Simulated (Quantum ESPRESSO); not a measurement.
# How the atoms sit in RbMnF₃

RbMnF₃ (space group Pm3̄m, No. 221); a = 4.120 Å. This is the relaxed structure, by LDA in Quantum ESPRESSO.

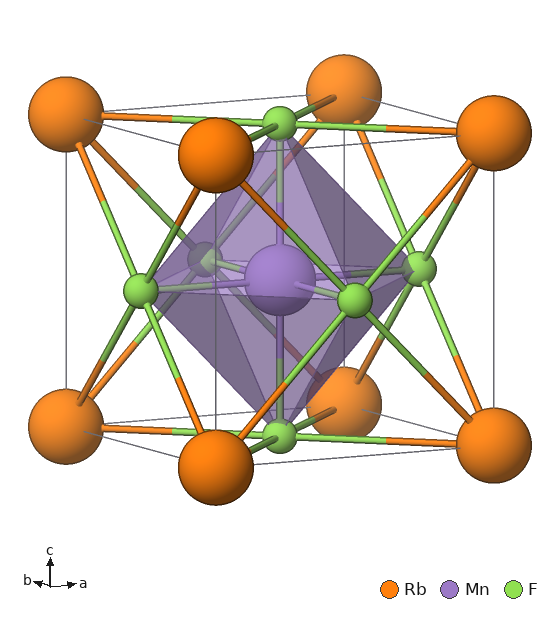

The Mn atoms sit inside the shaded polyhedra. Thin lines mark the conventional cell.

Each Rb has twelve F neighbours, 2.91 Å away, at the corners of a regular cuboctahedron. Around each Mn lie six F, at the corners of a regular octahedron, 2.06 Å away. The RbF₁₂ cuboctahedra share faces and corners with one another. The MnF₆ octahedra share corners with one another. Each F is bound to two Mn and four Rb. Taken together, the bonds run through the whole crystal in three dimensions.

With 1 formula unit in a cell of 69.9 Å³ the density is 4.69 g/cm³.

The run (Quantum ESPRESSO's pw.x, cell relaxation, LDA, spin-polarised, RbMnF3, 10 atoms, k-mesh 4×4×4, cutoff 1306.1 eV) took 9.8 min on 4 MPI ranks of Arm Neoverse V2, shared host.

[This study's Quantum ESPRESSO runs used version 7.5.]
